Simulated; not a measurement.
# Surface bands of Ir(100)

A film of Ir (space group Fm3̄m) with (100) faces, 8 atomic planes thick (a = 2.709 Å in the plane). The left map weighs each state by its share in the outer layers of one face and the vacuum above them, the right one by its share in a slice in the middle. Computed with PBEsol (a plane-wave cutoff of 420 eV and 20 × 20 × 1 k-points). Zero is the Fermi level.

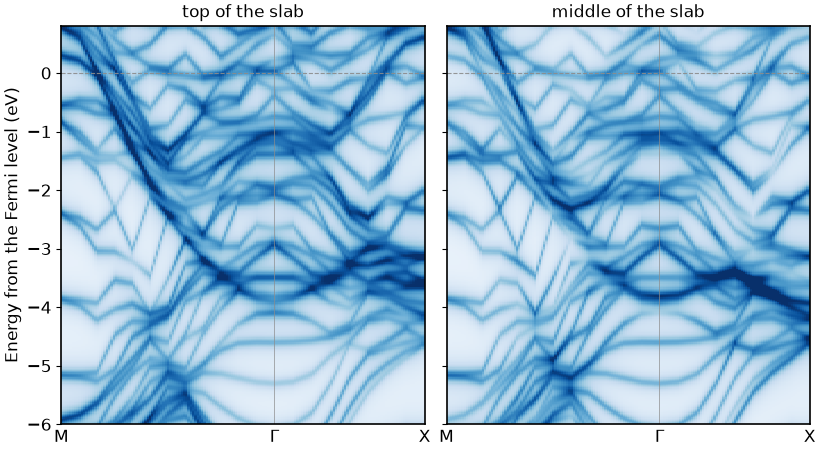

## Exercises

1. Which states would you call surface states, and how can you tell?
2. Why are there so many separate lines?

## Answers

1. Those with their weight in the outer layers and next to none in the middle, such as the level at −1.39 eV at Γ. With only 8 planes, though, a film level with a node in the middle can look much the same.
2. The slab is 8 atomic planes thick, so each bulk band appears as a bundle of standing waves across the film.

Levels at the labelled points that keep to the outer layers:

```
point  energy (eV)  weight in the two outer regions (%)  weight in the middle region (%)
    Γ        −1.39                                   83                                9
    Γ        −4.09                                   82                                9
```

For comparison, half of all levels shown have more than 49 % of their weight in the outer regions and more than 36 % in the middle one. In a film of 8 planes other surface states can reach the middle too and so miss this list.

For this picture levels are drawn 140 meV wide (full width at half height), and joined by number between the computed points, so a crossing can look like a narrow gap; dark means much weight. Each panel has its own colour scale. Spin–orbit coupling is left out; with Ir it would split and shift some states.

Run time: 29 s on 4 threads of Arm Neoverse V1, shared host (SCF, states at listed k-points, fields at the nuclei and DOS, PBEsol, Ir, 8 atoms, k-mesh 20×20×1, cutoff 420 eV).
